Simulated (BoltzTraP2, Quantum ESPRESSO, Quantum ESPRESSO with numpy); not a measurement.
# BN: band edges, effective masses and transport, part 4 of 4

Wanted: the gap, valleys, effective masses and constant-relaxation-time transport of BN.

Quantum ESPRESSO 7.5; DFT PBEsol, scalar-relativistic, plane waves, PseudoDojo norm-conserving pseudopotentials.

So far, gap on the ground-state mesh (eV): step 2 (a first look on a coarse mesh) 4.33; step 3 (ground state) 4.21.

The database entry behind the starting cell differs from later determinations by our own check (about 0.3 % short, minor phase), so it need not match the best structure at ambient conditions.

## 7. Effective masses

The curvature is taken from levels at small steps around each extremum, in 13 directions and at two step lengths.

The input, bands.in:

```
 &control
  verbosity = 'high'
    calculation='bands',
    prefix='x',
    outdir='./tmp',
    pseudo_dir='./pseudo',
 /
 &system
  nbnd = 18
    ibrav=0,
    nat=4,
    ntyp=2,
    ecutwfc=84.0,
    occupations='fixed',
 /
 &electrons
  diago_full_acc = .true.
  diago_thr_init = 1.0d-9
    conv_thr=1.0d-12,
    mixing_beta=0.7,
    electron_maxstep=100,
 /
ATOMIC_SPECIES
 B      10.8100  B.upf
 N      14.0070  N.upf
CELL_PARAMETERS angstrom
     2.498240000    0.000000000    0.000000000
    -1.249120000    2.163539000    0.000000000
     0.000000000    0.000000000    6.635700000
ATOMIC_POSITIONS crystal
 B      0.333333000   0.666667000   0.250000000
 B      0.666667000   0.333333000   0.750000000
 N      0.333333000   0.666667000   0.750000000
 N      0.666667000   0.333333000   0.250000000
K_POINTS crystal
 265
   0.000000000 -0.500000000  0.000000000 1
   0.015904290 -0.507952145  0.000000000 1
   0.000000000 -0.486226483  0.000000000 1
   0.000000000 -0.500000000  0.042244178 1
   0.011246031 -0.495883668  0.000000000 1
   0.011246031 -0.515362363  0.000000000 1
   0.011246031 -0.505623016  0.029871145 1
   0.011246031 -0.505623016 -0.029871145 1
      [... 257 more points cut here ...]
```

Started as:

```
> OMP_NUM_THREADS=1 mpirun -n 8 pw.x -nk 8 -in bands.in > bands.out
```

Output:

```text
[banner, memory and clock lines left out]
Program PWSCF v.7.5

     Atomic positions and unit cell read from directory:
     ./tmp/x.save/

     Message from routine setup:
     using ibrav=0 with symmetry is DISCOURAGED, use correct ibrav instead

     G-vector sticks info

     bravais-lattice index     =            0
     lattice parameter (alat)  =       4.7210  a.u.
     unit-cell volume          =     242.0373 (a.u.)^3
     number of atoms/cell      =            4
     number of atomic types    =            2
     number of electrons       =        16.00
     number of Kohn-Sham states=           18
     kinetic-energy cutoff     =      84.0000  Ry
     charge density cutoff     =     336.0000  Ry
     Exchange-correlation= PBESOL
                           (   1   4  10   8   0   0   0)

     celldm(1)=   4.720989  celldm(2)=   0.000000  celldm(3)=   0.000000
     celldm(4)=   0.000000  celldm(5)=   0.000000  celldm(6)=   0.000000

     crystal axes: (cart. coord. in units of alat)
               a(1) = (   1.000000   0.000000   0.000000 )
               a(2) = (  -0.500000   0.866025   0.000000 )
               a(3) = (   0.000000   0.000000   2.656150 )

     reciprocal axes: (cart. coord. in units 2 pi/alat)
               b(1) = (  1.000000  0.577350 -0.000000 )
               b(2) = (  0.000000  1.154701  0.000000 )
               b(3) = (  0.000000 -0.000000  0.376485 )

     PseudoPot. # 1 for B  read from file:
     ./pseudo/B.upf
     Pseudo is Norm-conserving + core correction, Zval =  3.0
     Using radial grid of 1534 points,  4 beta functions with:
                l(1) =   0
                l(2) =   0
                l(3) =   1
                l(4) =   1

     PseudoPot. # 2 for N  read from file:
     ./pseudo/N.upf
     Pseudo is Norm-conserving + core correction, Zval =  5.0
     Using radial grid of 1058 points,  4 beta functions with:
                l(1) =   0
                l(2) =   0
                l(3) =   1
                l(4) =   1

     atomic species   valence    mass     pseudopotential
     B                 3.00    10.81000     B ( 1.00)
     N                 5.00    14.00700     N ( 1.00)

     24 Sym. Ops., with inversion, found (12 have fractional translation)

   Cartesian axes

     site n.     atom                  positions (alat units)
         1        B      tau(   1) = (  -0.0000005   0.5773505   0.6640375  )
         2        B      tau(   2) = (   0.5000005   0.2886748   1.9921124  )
         3        N      tau(   3) = (  -0.0000005   0.5773505   1.9921124  )
         4        N      tau(   4) = (   0.5000005   0.2886748   0.6640375  )

   Crystallographic axes

     site n.     atom                  positions (cryst. coord.)
         1        B      tau(   1) = (  0.3333330  0.6666670  0.2500000  )
         2        B      tau(   2) = (  0.6666670  0.3333330  0.7500000  )
         3        N      tau(   3) = (  0.3333330  0.6666670  0.7500000  )
         4        N      tau(   4) = (  0.6666670  0.3333330  0.2500000  )

     number of k points=   265
                       cart. coord. in units 2pi/alat
        k(    1) = (   0.0000000  -0.5773504   0.0000000), wk =   0.0075472
        k(    2) = (   0.0159043  -0.5773504   0.0000000), wk =   0.0075472
        k(    3) = (   0.0000000  -0.5614461   0.0000000), wk =   0.0075472
        k(    4) = (   0.0000000  -0.5773504   0.0159043), wk =   0.0075472
        k(    5) = (   0.0112460  -0.5661043   0.0000000), wk =   0.0075472
        k(    6) = (   0.0112460  -0.5885964   0.0000000), wk =   0.0075472
        [...]

                       cryst. coord.
        k(    1) = (   0.0000000  -0.5000000   0.0000000), wk =   0.0075472
        k(    2) = (   0.0159043  -0.5079521   0.0000000), wk =   0.0075472
        k(    3) = (   0.0000000  -0.4862265   0.0000000), wk =   0.0075472
        k(    4) = (   0.0000000  -0.5000000   0.0422442), wk =   0.0075472
        k(    5) = (   0.0112460  -0.4958837   0.0000000), wk =   0.0075472
        k(    6) = (   0.0112460  -0.5153624   0.0000000), wk =   0.0075472
        [...]

     Dense  grid:    25183 G-vectors     FFT dimensions: (  27,  27,  80)

     Dynamical RAM for                 wfc:       0.86 MB

     Dynamical RAM for     wfc (w. buffer):       0.86 MB

     Dynamical RAM for           str. fact:       0.77 MB

     Dynamical RAM for           local pot:       0.00 MB

     Dynamical RAM for          nlocal pot:       1.54 MB

     Dynamical RAM for                qrad:       0.84 MB

     Dynamical RAM for          rho,v,vnew:       2.49 MB

     Dynamical RAM for           G-vectors:       1.63 MB

     Dynamical RAM for          h,s,v(r/c):       0.06 MB

     Dynamical RAM for          <psi|beta>:       0.01 MB

     Dynamical RAM for                 psi:       1.73 MB

     Dynamical RAM for                hpsi:       1.73 MB

     Dynamical RAM for      wfcinit/wfcrot:       1.74 MB

     The potential is recalculated from file :
     ./tmp/x.save/charge-density

     Starting wfcs are   16 randomized atomic wfcs +    2 random wfcs

     Band Structure Calculation
     Davidson diagonalization with overlap

     Computing kpt #:     1  of    34 on this pool

     Computing kpt #:     2  of    34 on this pool

     Computing kpt #:     3  of    34 on this pool

     Computing kpt #:     4  of    34 on this pool

     Computing kpt #:     5  of    34 on this pool

     Computing kpt #:     6  of    34 on this pool

     Computing kpt #:     7  of    34 on this pool

     Computing kpt #:     8  of    34 on this pool

     Computing kpt #:     9  of    34 on this pool

     Computing kpt #:    10  of    34 on this pool

     Computing kpt #:    11  of    34 on this pool

     Computing kpt #:    12  of    34 on this pool

     Computing kpt #:    13  of    34 on this pool

     Computing kpt #:    14  of    34 on this pool

     Computing kpt #:    15  of    34 on this pool

     Computing kpt #:    16  of    34 on this pool

[...]
Computing kpt #:    27  of    34 on this pool

     Computing kpt #:    28  of    34 on this pool

     Computing kpt #:    29  of    34 on this pool

     Computing kpt #:    30  of    34 on this pool

     Computing kpt #:    31  of    34 on this pool

     Computing kpt #:    32  of    34 on this pool

     Computing kpt #:    33  of    34 on this pool

     Computing kpt #:    34  of    34 on this pool

     ethr =  1.00E-09,  avg # of iterations = 35.1

     End of band structure calculation

          k = 0.0000-0.5774 0.0000 (  3138 PWs)   bands (ev):

    -9.8283  -9.7567  -4.2491  -4.1847   0.5457   0.6116   3.2285   4.2626
     8.9070  10.3312  14.2720  14.7481  17.2170  18.3778  19.7903  23.3532
    25.5025  26.1642

          k = 0.0159-0.5774 0.0000 (  3150 PWs)   bands (ev):

    -9.8258  -9.7542  -4.2463  -4.1817   0.5305   0.5966   3.2327   4.2654
     8.9097  10.3300  14.2913  14.7702  17.2205  18.3853  19.7541  23.3517
    25.4959  26.0871

          k = 0.0000-0.5614 0.0000 (  3146 PWs)   bands (ev):

    -9.8419  -9.7662  -4.2319  -4.1664   0.5497   0.6156   3.2037   4.2542
     8.9309  10.3515  14.2600  14.7501  17.1740  18.4346  19.7899  23.3590
    25.4929  26.1524

          k = 0.0000-0.5774 0.0159 (  3144 PWs)   bands (ev):

    -9.8280  -9.7570  -4.2490  -4.1851   0.5460   0.6113   3.2332   4.2586
     8.9090  10.3204  14.2786  14.7486  17.2295  18.3743  19.8044  23.3336
    25.4915  26.0764

     [... levels at further points cut ...]
          k = 0.3517 0.5590-0.2066 (  3151 PWs)   bands (ev):

    -9.2073  -9.2046  -3.3278  -3.3044  -2.3741  -2.3717   4.6553   4.6888
     9.3235   9.3496  16.3372  16.7749  18.4827  18.5539  22.0326  22.0937
    22.8609  22.9131

     XML data file, pseudopotentials, collected wavefunctions
```

Wall time 14 s (8 MPI ranks of Intel Xeon 6975P-C (Granite Rapids), shared host); peak memory 0.08 GiB.

This step gave:

```yaml
gap: 4.160 eV
least_direct_gap_at_the_extrema: 4.617 eV
```

Principal masses from central differences at 0.008 and 0.03 1/Å; none where several bands meet, where no mass tensor could be fitted or where the gap at the point is too small for a parabola; 0.04 and 0.08 1/Å away from Γ, where the plane-wave count jumps with k. Band extrema:

| band | point | k1 | k2 | k3 | valleys in the zone | degeneracy | E - E_VBM (eV) | direct gap there (eV) | m1 (m_e) | m2 (m_e) | m3 (m_e) | DOS mass of one valley (m_e) | conductivity mass (m_e) | non-parabolicity (1/eV) |
| --- | --- | --- | --- | --- | --- | --- | --- | --- | --- | --- | --- | --- | --- | --- |
| conduction | M | 0 | -0.5 | 0 | 3 | 1 | 4.16 | 4.644 | 0.254 | 2.19 | 3.02 | 1.19 | 0.635 | - |
| conduction | H | 0.3333 | 0.3333 | -0.5 | 2 | 2 | 4.569 | 4.617 | - | - | - | - | - | - |
| conduction | Γ | 0 | 0 | 0 | 1 | 1 | 5.04 | 6.349 | 0.28 | 0.861 | 0.861 | 0.592 | 0.509 | - |
| valence | Γ-K 0.91 | 0.3045 | 0.3045 | 0 | 6 | 1 | 0 | 4.73 | 0.539 | 2.97 | 6.21 | 2.15 | 1.28 | - |
| valence | H | 0.3333 | 0.3333 | -0.5 | 2 | 2 | -0.0483 | 4.617 | - | - | - | - | - | - |

Cartesian directions of the cell. Directional masses, by row:

| band | point | branch from the edge | offset from the edge (eV) | m along 100 (m_e) | m along 010 (m_e) | m along 001 (m_e) | m along 110 (m_e) | m along 101 (m_e) | m along 011 (m_e) | m along 111 (m_e) |
| --- | --- | --- | --- | --- | --- | --- | --- | --- | --- | --- |
| conduction | M | 1 | 0 | 2.19 | 0.254 | 3.02 | 0.455 | 2.55 | 0.469 | 0.635 |
| conduction | H | 1 | 0 | 0.94 | 0.94 | 1.57 | 0.94 | 3.54 | 3.54 | 2.59 |
| conduction | H | 2 | 0 | 0.94 | 0.94 | 1.57 | 0.94 | 0.705 | 0.705 | 0.686 |
| conduction | Γ | 1 | 0 | 0.861 | 0.861 | 0.28 | 0.861 | 0.422 | 0.422 | 0.509 |
| valence | Γ-K 0.91 | 1 | 0 | 1.41 | 0.683 | 6.41 | 0.569 | 2.28 | 1.22 | 0.815 |
| valence | H | 1 | 0 | 0.621 | 0.621 | 4.02 | 0.621 | 5.93 | 5.94 | 2.28 |
| valence | H | 2 | 0 | 0.621 | 0.621 | 4.02 | 0.621 | 0.591 | 0.591 | 0.533 |

The band alignment (eV, zero at the valence-band maximum):

|  | energy (eV) |
| --- | --- |
| conduction M | 4.16 |
| conduction H | 4.57 |
| conduction H | 4.57 |
| conduction Γ | 5.04 |
| valence Γ-K 0.91 | 0.00 |
| valence H | -0.05 |
| valence H | -0.05 |

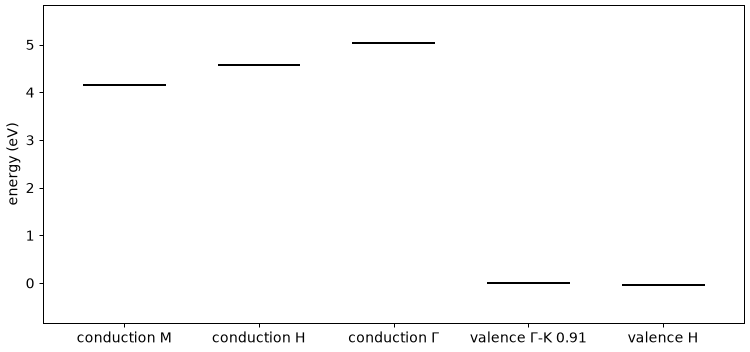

Band alignment.

The refined gap is 4.160 eV, 48 meV under the value on the ground-state mesh, which misses an extremum.

## 8. Transport from the interpolated bands

The bands are interpolated by star functions and summed on a fine mesh. With rigid bands and one relaxation time τ, the Seebeck coefficient is free of τ and the conductivities scale with it.

This step: DFT PBEsol, scalar-relativistic, plane waves, PseudoDojo norm-conserving pseudopotentials (Quantum ESPRESSO with numpy post-processing).

Numbers from this step:

```
hole density-of-states mass at 300 K     : 7.74 m_e, all valleys
electron density-of-states mass at 300 K : 2.44 m_e, all valleys; rough where light
gap used                                 : 4.160 eV
```

Rigid bands, constant relaxation time; rows that the mesh does not resolve are left out; y agrees with x. Transport, by row, the first 40 of 48 rows:

| T (K) | doping (cm^-3, + holes) | mu - E_VBM (eV) | S x (uV/K) | S z (uV/K) | sigma/tau x (1/(Ω m s)) | sigma/tau z (1/(Ω m s)) | kappa_e/tau x (W/(m K s)) | kappa_e/tau z (W/(m K s)) | S² sigma/tau x (W/(m K² s)) | S² sigma/tau z (W/(m K² s)) | R_H, B along z (cm³/C) | Lorenz number (1e-8 V²/K²) | conductivity mass (m_e) | minority/majority carriers | mean S with tau ~ 1/DOS (uV/K) |
| --- | --- | --- | --- | --- | --- | --- | --- | --- | --- | --- | --- | --- | --- | --- | --- |
| 300 | -1.00e21 | 4.308 | -68.4 | -73.9 | 5.85e19 | 1.29e19 | 3.99e14 | 9.70e13 | 2.74e11 | 7.07e10 | -0.002 | 2.3 | 0.65 | 2.30e-73 | -42.2 |
| 300 | -3.00e20 | 4.218 | -132.6 | -140.6 | 1.81e19 | 3.86e18 | 1.11e14 | 2.33e13 | 3.18e11 | 7.64e10 | -0.00709 | 2.05 | 0.633 | 2.50e-71 | -100.5 |
| 300 | -1.00e20 | 4.171 | -212.8 | -227.2 | 6.12e18 | 1.22e18 | 3.50e13 | 7.03e12 | 2.77e11 | 6.31e10 | -0.0218 | 1.91 | 0.628 | 4.70e-70 | -176.2 |
| 300 | -3.00e19 | 4.133 | -311.1 | -327.5 | 1.85e18 | 3.57e17 | 1.02e13 | 2.03e12 | 1.79e11 | 3.83e10 | -0.0733 | 1.85 | 0.626 | 6.70e-69 | -271.8 |
| 300 | -1.00e19 | 4.102 | -404.3 | -421.1 | 6.16e17 | 1.18e17 | 3.37e12 | 6.70e11 | 1.01e11 | 2.09e10 | -0.22 | 1.83 | 0.626 | 6.50e-68 | -363.9 |
| 300 | -3.00e18 | 4.071 | -507.5 | -524.4 | 1.85e17 | 3.53e16 | 1.01e12 | 2.00e11 | 4.77e10 | 9.71e9 | -0.735 | 1.82 | 0.626 | 7.50e-67 | -466.8 |
| 300 | -1.00e18 | 4.042 | -602 | -618.9 | 6.17e16 | 1.18e16 | 3.35e11 | 6.67e10 | 2.24e10 | 4.50e9 | -2.21 | 1.82 | 0.625 | 6.80e-66 | -561.2 |
| 300 | -1.00e17 | 3.982 | -800.3 | -817.3 | 6.17e15 | 1.18e15 | 3.35e10 | 6.66e9 | 3.95e9 | 7.85e8 | -22.1 | 1.82 | 0.625 | 6.80e-64 | -759.5 |
| 300 | 1.00e17 | 0.2222 | 912.2 | 945.1 | 2.73e15 | 5.72e14 | 1.22e10 | 2.86e9 | 2.27e9 | 5.11e8 | 6.03 | 1.51 | 1.4 | 6.80e-64 | 915.2 |
| 300 | 1.00e18 | 0.1626 | 713.8 | 746.6 | 2.73e16 | 5.72e15 | 1.22e11 | 2.86e10 | 1.39e10 | 3.19e9 | 0.604 | 1.51 | 1.4 | 6.80e-66 | 716.8 |
| 300 | 3.00e18 | 0.1342 | 619.1 | 652 | 8.20e16 | 1.72e16 | 3.67e11 | 8.58e10 | 3.14e10 | 7.29e9 | 0.201 | 1.51 | 1.4 | 7.50e-67 | 622.1 |
| 300 | 1.00e19 | 0.1029 | 515.4 | 548.2 | 2.73e17 | 5.72e16 | 1.22e12 | 2.86e11 | 7.25e10 | 1.72e10 | 0.0608 | 1.51 | 1.4 | 6.70e-68 | 518.6 |
| 300 | 3.00e19 | 0.0741 | 420.9 | 453.5 | 8.18e17 | 1.72e17 | 3.68e12 | 8.62e11 | 1.45e11 | 3.54e10 | 0.0206 | 1.52 | 1.4 | 7.40e-69 | 424.4 |
| 300 | 1.00e20 | 0.0414 | 317.7 | 349.8 | 2.71e18 | 5.79e17 | 1.24e13 | 2.92e12 | 2.73e11 | 7.08e10 | 0.00656 | 1.54 | 1.41 | 6.20e-70 | 322.4 |
| 300 | 3.00e20 | 0.0086 | 224.6 | 255 | 7.98e18 | 1.78e18 | 3.83e13 | 9.11e12 | 4.03e11 | 1.16e11 | 0.00274 | 1.61 | 1.43 | 5.80e-71 | 232.5 |
| 300 | 1.00e21 | -0.0399 | 127.7 | 150.5 | 2.54e19 | 6.48e18 | 1.41e14 | 3.51e13 | 4.14e11 | 1.47e11 | 0.00211 | 1.85 | 1.48 | 2.70e-72 | 141.8 |
| 600 | -1.00e21 | 4.292 | -125.9 | -146.7 | 5.73e19 | 1.38e19 | 7.26e14 | 2.01e14 | 9.08e11 | 2.97e11 | -0.00189 | 2.15 | 0.659 | 9.90e-37 | -84.7 |
| 600 | -3.00e20 | 4.186 | -210.2 | -227.1 | 1.76e19 | 3.98e18 | 2.07e14 | 5.42e13 | 7.80e11 | 2.05e11 | -0.00673 | 1.99 | 0.646 | 2.60e-35 | -166.1 |
| 600 | -1.00e20 | 4.116 | -298.7 | -316 | 5.93e18 | 1.30e18 | 6.74e13 | 1.71e13 | 5.29e11 | 1.30e11 | -0.0206 | 1.92 | 0.642 | 3.00e-34 | -253.3 |
| 600 | -3.00e19 | 4.049 | -400.2 | -417.8 | 1.79e18 | 3.88e17 | 2.00e13 | 5.03e12 | 2.86e11 | 6.78e10 | -0.069 | 1.9 | 0.64 | 3.70e-33 | -354.2 |
| 600 | -1.00e19 | 3.991 | -494.2 | -512 | 5.96e17 | 1.29e17 | 6.65e12 | 1.67e12 | 1.46e11 | 3.38e10 | -0.207 | 1.89 | 0.64 | 3.40e-32 | -448 |
| 600 | -3.00e18 | 3.928 | -597.8 | -615.5 | 1.79e17 | 3.87e16 | 1.99e12 | 4.99e11 | 6.39e10 | 1.47e10 | -0.691 | 1.89 | 0.64 | 3.80e-31 | -551.5 |
| 600 | -1.00e18 | 3.871 | -692.4 | -710.2 | 5.96e16 | 1.29e16 | 6.64e11 | 1.66e11 | 2.86e10 | 6.50e9 | -2.07 | 1.88 | 0.64 | 3.40e-30 | -646.1 |
| 600 | -1.00e17 | 3.752 | -890.8 | -908.6 | 5.96e15 | 1.29e15 | 6.64e10 | 1.66e10 | 4.73e9 | 1.06e9 | -20.7 | 1.88 | 0.64 | 3.40e-28 | -844.5 |
| 600 | 1.00e17 | 0.4823 | 979.2 | 1000 | 2.64e15 | 6.87e14 | 2.49e10 | 6.66e9 | 2.53e9 | 6.87e8 | 36.3 | 1.58 | 1.42 | 3.40e-28 | 986.7 |
| 600 | 1.00e18 | 0.3632 | 780.8 | 801.7 | 2.64e16 | 6.87e15 | 2.49e11 | 6.66e10 | 1.61e10 | 4.41e9 | 3.63 | 1.58 | 1.42 | 3.40e-30 | 788.3 |
| 600 | 3.00e18 | 0.3064 | 686.1 | 707.1 | 7.92e16 | 2.06e16 | 7.47e11 | 2.00e11 | 3.73e10 | 1.03e10 | 1.21 | 1.58 | 1.42 | 3.80e-31 | 693.6 |
| 600 | 1.00e19 | 0.244 | 582.4 | 603.3 | 2.64e17 | 6.87e16 | 2.49e12 | 6.67e11 | 8.95e10 | 2.50e10 | 0.364 | 1.58 | 1.42 | 3.40e-32 | 589.9 |
| 600 | 3.00e19 | 0.1867 | 487.8 | 508.6 | 7.92e17 | 2.06e17 | 7.49e12 | 2.01e12 | 1.88e11 | 5.34e10 | 0.122 | 1.58 | 1.42 | 3.80e-33 | 495.3 |
| 600 | 1.00e20 | 0.1229 | 384.2 | 404.6 | 2.64e18 | 6.92e17 | 2.51e13 | 6.76e12 | 3.89e11 | 1.13e11 | 0.0377 | 1.59 | 1.42 | 3.30e-34 | 391.7 |
| 600 | 3.00e20 | 0.0616 | 290.1 | 309.3 | 7.89e18 | 2.10e18 | 7.69e13 | 2.09e13 | 6.64e11 | 2.01e11 | 0.0135 | 1.63 | 1.42 | 3.40e-35 | 297.5 |
| 600 | 1.00e21 | -0.0179 | 188.7 | 203.6 | 2.63e19 | 7.37e18 | 2.74e14 | 7.69e13 | 9.36e11 | 3.05e11 | 0.00514 | 1.74 | 1.41 | 2.20e-36 | 194.3 |
| 900 | -1.00e21 | 4.263 | -172.1 | -196.8 | 5.51e19 | 1.45e19 | 1.01e15 | 2.86e14 | 1.63e12 | 5.60e11 | -0.00175 | 2.06 | 0.678 | 2.30e-24 | -119 |
| 900 | -3.00e20 | 4.136 | -263.3 | -287.9 | 1.70e19 | 4.18e18 | 2.97e14 | 8.34e13 | 1.18e12 | 3.47e11 | -0.00624 | 1.97 | 0.665 | 3.90e-23 | -209.8 |
| 900 | -1.00e20 | 4.04 | -354.1 | -378.7 | 5.71e18 | 1.38e18 | 9.81e13 | 2.74e13 | 7.16e11 | 1.98e11 | -0.0191 | 1.94 | 0.661 | 4.00e-22 | -300.4 |
| 900 | -3.00e19 | 3.943 | -456.5 | -481.1 | 1.72e18 | 4.12e17 | 2.93e13 | 8.16e12 | 3.58e11 | 9.53e10 | -0.0639 | 1.93 | 0.66 | 4.70e-21 | -402.7 |
| 900 | -1.00e19 | 3.857 | -550.8 | -575.4 | 5.73e17 | 1.37e17 | 9.76e12 | 2.71e12 | 1.74e11 | 4.54e10 | -0.192 | 1.93 | 0.659 | 4.30e-20 | -496.9 |
| 900 | -3.00e18 | 3.763 | -654.4 | -679 | 1.72e17 | 4.11e16 | 2.93e12 | 8.13e11 | 7.36e10 | 1.90e10 | -0.641 | 1.92 | 0.659 | 4.80e-19 | -600.5 |
| 900 | -1.00e18 | 3.678 | -749.1 | -773.6 | 5.73e16 | 1.37e16 | 9.75e11 | 2.71e11 | 3.21e10 | 8.20e9 | -1.92 | 1.92 | 0.659 | 4.30e-18 | -695.1 |
| 900 | -1.00e17 | 3.499 | -947.5 | -972 | 5.73e15 | 1.37e15 | 9.75e10 | 2.71e10 | 5.14e9 | 1.29e9 | -19.2 | 1.92 | 0.659 | 4.30e-16 | -893.5 |

Mean of the diagonal. Table of Seebeck coefficient by p-type doping:

| p-type doping (cm^-3) | 300 K (μV/K) | 600 K (μV/K) | 900 K (μV/K) |
| --- | --- | --- | --- |
| 1.0e17 | 923 | 986 | 1022 |
| 1.0e18 | 725 | 788 | 824 |
| 3.0e18 | 630 | 693 | 729 |
| 1.0e19 | 526 | 589 | 625 |
| 3.0e19 | 432 | 495 | 531 |
| 1.0e20 | 328 | 391 | 427 |
| 3.0e20 | 235 | 296 | 332 |
| 1.0e21 | 135 | 194 | 229 |

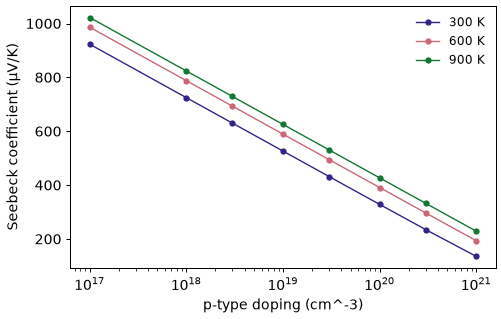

Seebeck coefficient, plotted against p-type doping.

The density of states has structure finer than the step of the table below, so its rows give means over 0.5 eV, whole bins alone (the curve runs from -1.5 to 5.62 eV). Peaks (eV: height): -0.06: 0.901, 4.70: 1.46.

Density of states against energy, zero at the valence-band maximum; means over each step:

| energy (eV) | density of states (states/eV/cell) |
| --- | --- |
| -1.0 | 1.06 |
| -0.5 | 1.01 |
| 0.0 | 0.377 |
| 0.5 | 0 |
| 1.0 | 0 |
| 1.5 | 0 |
| 2.0 | 0 |
| 2.5 | 0 |
| 3.0 | 0 |
| 3.5 | 0 |
| 4.0 | 0.0338 |
| 4.5 | 0.825 |
| 5.0 | 1.07 |

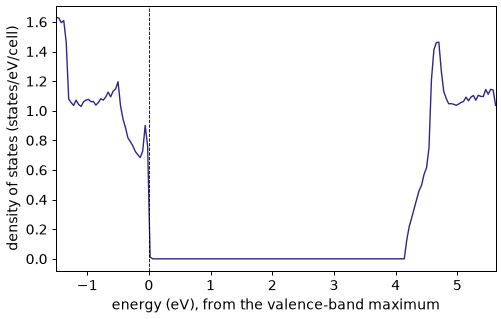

Density of states, plotted against energy.

Settings: bands on 30×30×10 points, 3354 star functions (5 a point), sums on 175×175×55; no shift of the gap.

The thermal density-of-states mass of electrons, 2.4 mₑ, agrees with 2.5 mₑ from the curvature and the valley count.

## 9. Outcome

```
gap                                                      : 4.160 eV, indirect
valence-band maximum                                     : Γ–K at 0.91
conduction-band minimum                                  : M
electron masses (mₑ)                                     : 0.254, 2.19, 3.02
electron valleys                                         : 3
hole masses (mₑ)                                         : 0.539, 2.97, 6.21
hole valleys                                             : 6
Seebeck coefficient at 300 K, n-type 1e19 cm⁻³ (x, y, z) : -404, -404, -421 µV/K
Seebeck coefficient at 300 K, p-type 1e19 cm⁻³ (x, y, z) : 515, 515, 548 µV/K
```

What this shows: BN has an indirect gap of 4.16 eV at this level, from Γ–K at 0.91 to M, with conductivity masses of 0.64 mₑ (from the curvature) for electrons and 1.3 mₑ for holes. The conduction valley is strongly anisotropic: its heaviest mass is 12 times its lightest. At 1e20 cm⁻³ and 300 K the power factor over τ is about equal for electrons and holes. Between 1e17 and 1e18 cm⁻³ the Seebeck coefficient of holes falls by 198 µV/K, the (k/e) ln 10 = 198 µV/K a decade of a non-degenerate gas. At 300 K and 1e18 cm⁻³ the holes give a Lorenz number of 1.51e-8 V²/K², against 1.86e-8 for one parabolic band: bands that are flat along one direction or narrow against kT pull it down (1.49e-8 in two dimensions). Semilocal functionals usually give gaps that are too small, and light masses that are too light along with them.

[Launcher and loader lines and one remark on files are left out of these logs.]

[Logs are printed without paths, hosts, clocks, repeated set-up lines and the standing remarks that a program may print on its own settings, such as how far it seeks lower states.]

[Hosts, paths, dates, database ids (printed as entryN), source tags and the programs' standing remarks are cut or masked in the printed files.]
